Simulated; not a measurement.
# Li₂O: infrared lines

Li₂O in the cubic space group Fm3̄m, with a = 4.494 Å. Zone-centre modes computed with LDA by linear response (a plane-wave cutoff of 420 eV and 8 × 8 × 8 k-points), at the computed lattice constants. Each line is drawn with a width of 10 cm⁻¹, chosen for the plot; the lines are those of transverse modes, and the longitudinal ones of polar modes lie higher.

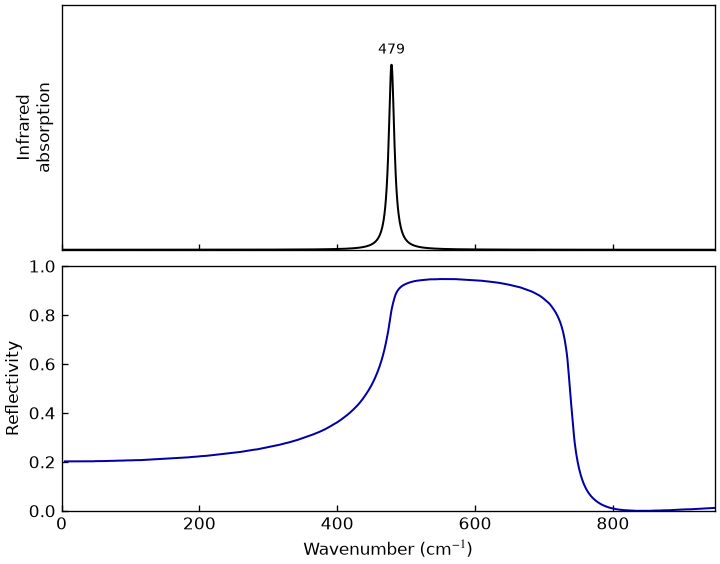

Of the 9 modes at the zone centre three are acoustic. The other 6 lie at two frequencies. Only the mode at 478.8 cm⁻¹ shows in the infrared spectrum. The vibrations raise the dielectric constant from 2.91 (electrons alone) to 6.91. By the Lyddane–Sachs–Teller relation the longitudinal partner of the single infrared mode then lies at 738 cm⁻¹. More than 80 % of the light is reflected from about 480 to 720 cm⁻¹: the reststrahlen band. The reflectivity treats each mode as an oscillator whose damping is assumed to be 2 % of its frequency.

```
frequency (cm⁻¹)  modes  infrared (strongest = 100)
           478.8      3                         100
           561.3      3                           0
```

Run time: 4.6 s on 4 threads of Intel Xeon Platinum 8488C (Sapphire Rapids), shared host (DFPT phonons, LDA, Li2O, 3 atoms, k-mesh 8×8×8, cutoff 420 eV).
